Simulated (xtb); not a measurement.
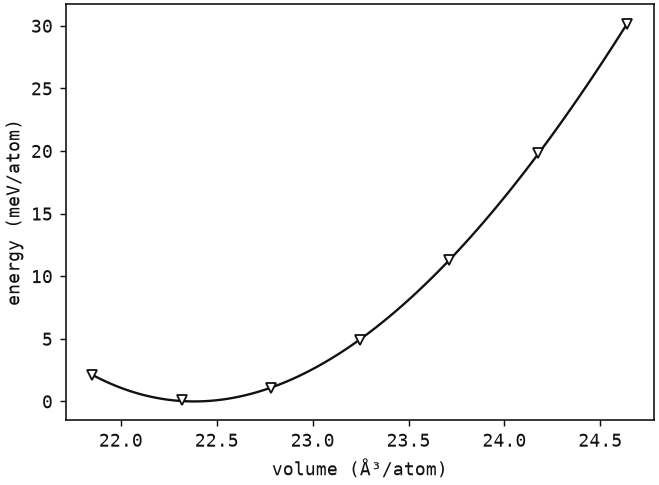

The figure shows the energy against volume for HfGe, space group Pm-3m (No. 221) (cell built by us, not taken from a database).

Cell as given: a = 3.596 Å, b = 3.596 Å, c = 3.596 Å, α = 90.00°, β = 90.00°, γ = 90.00°; 2 atoms.

How it was computed, with xtb 6.7.1: interatomic potential or force field; energies at scaled volumes of the given cell, shape and fractions fixed, counted from the fit's minimum, third-order Birch-Murnaghan fit.

```tsv
setting	value
method	GFN-FF
potentials	GFN FF
```

Give the fitted equation-of-state parameters.

A third-order Birch–Murnaghan fit gives V0 = 22.38 Å³/atom, B0 = 51.3 GPa and B′ = 4.9.

Keep in mind: periodic GFN-FF energy per atom depends on the supercell.

Cost: the xtb run behind this took 0.35 s (wall time) on one thread of Arm Neoverse N1. The command was `xtb POSCAR --gfnff --grad`. The host was shared with other jobs, which can slow a run.
